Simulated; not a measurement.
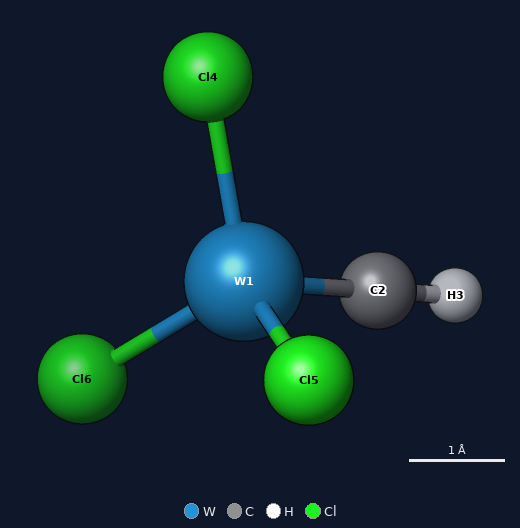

**Figure 1.** The starting structure (ball-and-stick view, seen at a tilt; atoms are numbered from 1 in the order of the input). Sticks mark near contacts.

# Geometry relaxation, with input and output: CHCl$_{3}$W

System: CHCl$_{3}$W (W(CH)Cl3).
Method: RKS PBE-D4/def2-SVP.

The geometry: GFN2-xTB start. Figures and captions count atoms from 1; the log counts them from 0 in places.

**Output**
```
Functional definition: PBE
  name "PBE"
  cite "Perdew, Burke & Ernzerhof, Phys. Rev. Lett. 77, 3865 (1996) doi:10.1103/PhysRevLett.77.3865"
  parent pbe
  parameter kappa = 0.804
  parameter beta = 0.06672455060314922
  exchange = pbe_x(kappa = kappa, mu = beta*pi^2/3)
  correlation = pbe_c(beta = beta)
these checks for a lower state are left out or cut short: starts
1108 factors; their error is unknown
mean field evaluation 1: about -40404.9102 eV, gradient 8.2e1 eV
mean field evaluation 2: about -40196.7846 eV, gradient 2.0e2 eV
mean field evaluation 4: about -40409.9162 eV, gradient 6.8e1 eV
mean field evaluation 8: about -40421.8443 eV, gradient 8.9e0 eV
mean field evaluation 16: about -40421.9816 eV, gradient 9.6e-3 eV
mean field -40421.98158573 eV, -1485.4804242724 hartree, gradient 8.5e-5 eV, S^2 0.000000; 0 other end points of the search recorded, 0 dependent functions left out
the calculation of the forces begins
reference -40421.98164817 eV, -1485.4804265671 hartree; 36, 36 occupied and 69, 69 virtual orbitals, 1108 factors
relax step   1: F+E_penalty+E_count = -40422.23211851 eV  Δ(F+E_penalty+E_count) = +0.000e0 eV  max|allowed force component| = 4.639e0 eV/Å  Δτ_max = 0.0000 Å  (30 SCF iters, accepted)
these checks for a lower state are left out or cut short: starts, cluster_reference, orbital_swaps, neighbouring_geometries, increment
1108 factors; their error is unknown
mean field -40422.30984892 eV, -1485.4924877220 hartree, gradient 1.2e-5 eV, S^2 0.000000; 0 other end points of the search recorded, 0 dependent functions left out
the calculation of the forces begins
reference -40422.30991071 eV, -1485.4924899930 hartree; 36, 36 occupied and 69, 69 virtual orbitals, 1108 factors
relax step   2: F+E_penalty+E_count = -40422.55614907 eV  Δ(F+E_penalty+E_count) = -3.240e-1 eV  max|allowed force component| = 4.865e-1 eV/Å  Δτ_max = 0.0905 Å  (35 SCF iters, accepted)
these checks for a lower state are left out or cut short: starts, cluster_reference, orbital_swaps, neighbouring_geometries, increment
1108 factors; their error is unknown
mean field evaluation 32: about -40422.3850 eV, gradient 1.4e-1 eV
mean field -40422.31692580 eV, -1485.4927477927 hartree, gradient 2.1e-5 eV, S^2 0.000000; 0 other end points of the search recorded, 0 dependent functions left out
the calculation of the forces begins
reference -40422.31698723 eV, -1485.4927500500 hartree; 36, 36 occupied and 69, 69 virtual orbitals, 1108 factors
relax step   3: F+E_penalty+E_count = -40422.56399305 eV  Δ(F+E_penalty+E_count) = -7.844e-3 eV  max|allowed force component| = 8.109e-2 eV/Å  Δτ_max = 0.0348 Å  (30 SCF iters, accepted)
these checks for a lower state are left out or cut short: starts, cluster_reference, orbital_swaps, neighbouring_geometries, increment
1108 factors; their error is unknown
mean field -40422.31768369 eV, -1485.4927756447 hartree, gradient 1.3e-5 eV, S^2 0.000000; 0 other end points of the search recorded, 0 dependent functions left out
the calculation of the forces begins
reference -40422.31774523 eV, -1485.4927779061 hartree; 36, 36 occupied and 69, 69 virtual orbitals, 1108 factors
relax step   4: F+E_penalty+E_count = -40422.56483764 eV  Δ(F+E_penalty+E_count) = -8.446e-4 eV  max|allowed force component| = 2.952e-2 eV/Å  Δτ_max = 0.0112 Å  (30 SCF iters, accepted)
these checks for a lower state are left out or cut short: starts, cluster_reference, orbital_swaps, neighbouring_geometries, increment
1108 factors; their error is unknown
mean field -40422.31771438 eV, -1485.4927767726 hartree, gradient 1.2e-5 eV, S^2 0.000000; 0 other end points of the search recorded, 0 dependent functions left out
the calculation of the forces begins
reference -40422.31777592 eV, -1485.4927790340 hartree; 36, 36 occupied and 69, 69 virtual orbitals, 1108 factors
relax step   5: F+E_penalty+E_count = -40422.56484316 eV  Δ(F+E_penalty+E_count) = -5.520e-6 eV  max|allowed force component| = 2.596e-3 eV/Å  Δτ_max = 0.0004 Å  (33 SCF iters, accepted)
```

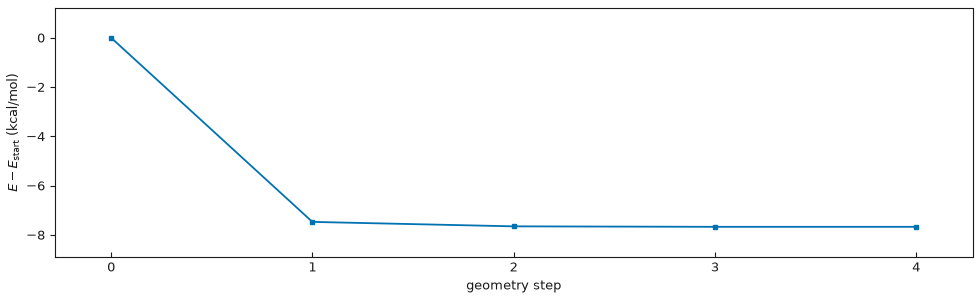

**Figure 2.** Progress of the relaxation, step by step (the first geometry is step 0 here and step 1 in the log).

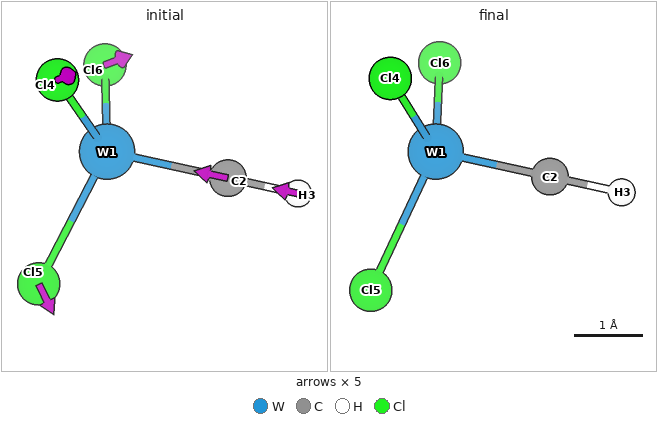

**Figure 3.** Before (left) and after (right) the relaxation, at one scale (ball-and-stick view, seen at a tilt). The pink arrows give the displacements, magnified 5 times. The largest moves after the best rigid fit, 0.11 Å, are those of C2, Cl4, Cl5 and Cl6. Largest moves by element: C 0.11 Å, Cl 0.11 Å, H 0.08 Å, W 0.01 Å. Among the contacts that change: W1–C2 1.855 → 1.753 Å, W1–Cl4 2.219 → 2.282 Å, C2–H3 1.076 → 1.100 Å. Among the angles that change: C2–W1–Cl4 106.1° → 103.8°. The energy falls by 7.67 kcal/mol in 4 geometry steps. Largest force component: 4.6 eV/Å at the start, 0.0026 eV/Å at the end. (Atoms are counted from 1 in the order of the input.)

```
these checks for a lower state are left out or cut short: starts
1108 factors; their error is unknown
mean field -40422.31771438 eV, -1485.4927767726 hartree, gradient 1.2e-5 eV, S^2 0.000000; 0 other end points of the search recorded, 0 dependent functions left out
the calculation of the forces begins
reference -40422.31777592 eV, -1485.4927790340 hartree; 36, 36 occupied and 69, 69 virtual orbitals, 1108 factors
Total energy: -40422.56490469 eV, -1485.5018608489 hartree
Atom 0 at    -0.006704    -0.003262    -0.495391 Å, force    -0.000332    -0.000062     0.002596 eV/Å
Atom 1 at     0.017132     0.008234     1.257345 Å, force     0.000328     0.000130    -0.001806 eV/Å
Atom 2 at     0.032194     0.015523     2.357707 Å, force    -0.000158    -0.000099    -0.001143 eV/Å
Atom 3 at     2.201925    -0.001738    -1.070106 Å, force    -0.000458    -0.000001     0.000163 eV/Å
Atom 4 at    -1.126844     1.909830    -1.037301 Å, force     0.000302    -0.000474     0.000091 eV/Å
Atom 5 at    -1.117703    -1.928578    -1.012264 Å, force     0.000318     0.000505     0.000098 eV/Å
Dipole moment:     0.000860     0.000413     0.059805 e Å
Checks for a lower state left out: starts
```

**Trajectory as extended XYZ (Å, eV, eV/Å), 5 frames, from step=1 to step=5**
```
6
Properties=species:S:1:pos:R:3:forces:R:3 step=1 energy=-40422.23212
W    -0.0055   -0.0034   -0.4905    0.0162   0.0464   4.4994
C     0.0180    0.0083    1.3647   -0.0525  -0.0268  -4.6391
H     0.0335    0.0162    2.4404    0.0114   0.0053   0.9222
Cl    2.1182   -0.0023   -1.1340    1.1804   0.0005  -0.2813
Cl   -1.0866    1.8378   -1.1026   -0.5747   0.9844  -0.2534
Cl   -1.0776   -1.8566   -1.0779   -0.5807  -1.0098  -0.2478
6
Properties=species:S:1:pos:R:3:forces:R:3 step=2 energy=-40422.55615
W    -0.0070   -0.0032   -0.4696    0.0025  -0.0040  -0.4865
C     0.0175    0.0083    1.2816   -0.0030  -0.0001  -0.0758
H     0.0337    0.0161    2.3763    0.0017   0.0006   0.1995
Cl    2.1983   -0.0021   -1.0918   -0.1554   0.0006   0.1220
Cl   -1.1258    1.9067   -1.0604    0.0773  -0.1296   0.1207
Cl   -1.1166   -1.9259   -1.0361    0.0769   0.1325   0.1201
6
Properties=species:S:1:pos:R:3:forces:R:3 step=3 energy=-40422.56399
W    -0.0063   -0.0033   -0.5042   -0.0077  -0.0018   0.0811
C     0.0164    0.0080    1.2479    0.0067   0.0018  -0.0239
H     0.0316    0.0155    2.3476   -0.0010  -0.0005   0.0208
Cl    2.2077   -0.0016   -1.0615   -0.0148  -0.0002  -0.0237
Cl   -1.1292    1.9145   -1.0275    0.0082  -0.0142  -0.0267
Cl   -1.1201   -1.9331   -1.0023    0.0086   0.0148  -0.0275
6
Properties=species:S:1:pos:R:3:forces:R:3 step=4 energy=-40422.56484
W    -0.0068   -0.0033   -0.4953   -0.0003  -0.0002  -0.0152
C     0.0171    0.0082    1.2570    0.0008   0.0004   0.0295
H     0.0322    0.0156    2.3577   -0.0004  -0.0003  -0.0128
Cl    2.2017   -0.0017   -1.0700    0.0024   0.0000  -0.0005
Cl   -1.1267    1.9098   -1.0372   -0.0013   0.0020  -0.0005
Cl   -1.1176   -1.9285   -1.0122   -0.0013  -0.0019  -0.0005
6
Properties=species:S:1:pos:R:3:forces:R:3 step=5 energy=-40422.56484
W    -0.0067   -0.0033   -0.4954   -0.0003  -0.0001   0.0026
C     0.0171    0.0082    1.2573    0.0003   0.0001  -0.0018
H     0.0322    0.0155    2.3577   -0.0002  -0.0001  -0.0011
Cl    2.2019   -0.0017   -1.0701   -0.0005   0.0000   0.0002
Cl   -1.1268    1.9098   -1.0373    0.0003  -0.0005   0.0001
Cl   -1.1177   -1.9286   -1.0123    0.0003   0.0005   0.0001
```

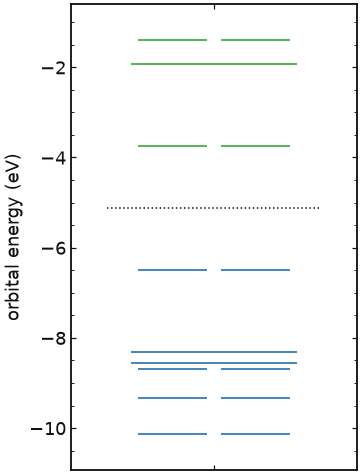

**Figure 4.** Orbital energies near the frontier; the dotted line parts filled from empty levels, and levels within 0.02 eV of each other stand side by side. Highest filled −6.50 eV, lowest empty −3.75 eV, 2.75 eV apart.

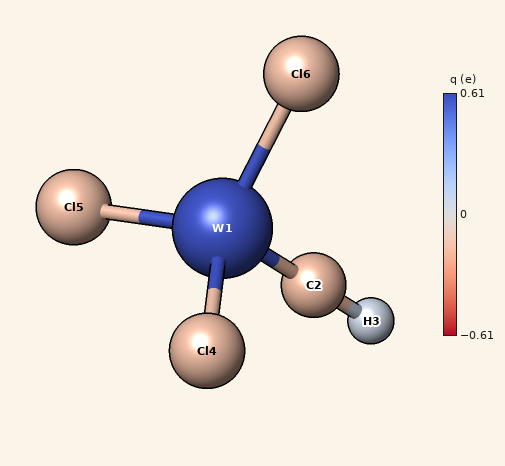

**Figure 5.** Mulliken charges, as the colour of each atom (ball-and-stick view, seen at a tilt; atoms are numbered from 1 in the order of the input; Mulliken charges depend strongly on the basis). By element: W +0.59, C −0.17, H +0.06 and Cl −0.16 e.

This output came from the following input.

**Input file**
```yaml
crystal:
  periodic: [false, false, false]
  atoms:
    - {symbol: W, position_ang: [-0.005520, -0.003420, -0.490460]}
    - {symbol: C, position_ang: [0.017960, 0.008280, 1.364660]}
    - {symbol: H, position_ang: [0.033540, 0.016240, 2.440350]}
    - {symbol: Cl, position_ang: [2.118190, -0.002270, -1.134010]}
    - {symbol: Cl, position_ang: [-1.086610, 1.837790, -1.102620]}
    - {symbol: Cl, position_ang: [-1.077560, -1.856610, -1.077930]}
basis:
  gaussian: {orbitals: def2-SVP}
hamiltonian: {xc: pbe, dispersion: d4}
scf: {omitted_lower_state_checks: [starts]}
output: {orbitals: {seedname: orbitals}}
relax: {f_tol: 0.02, max_steps: 100}
```

Run as:
```bash
dft run in.yaml --threads 4 --pin off --events-out ev --progress --plain --max-ram 3916MiB
```

**Key numbers**

| quantity | value |
| --- | --- |
| outcome | converged |
| total energy | −40422.5649 eV |
| mean-field energy | −40422.3178 eV |
| dispersion energy | −0.2471 eV |
| SCF solution under orbital rotations | stable |
| HOMO | −6.50 eV |
| LUMO | −3.75 eV |
| largest force (length of the vector) at the end | 0.003 eV/Å |
| dipole moment | 0.29 D |
| hardware | 4 threads of Arm Neoverse V2, 23 GiB of memory available, shared host |
| wall time | 8 s (CPU time 29 s) |
| peak memory | 0.17 GiB |
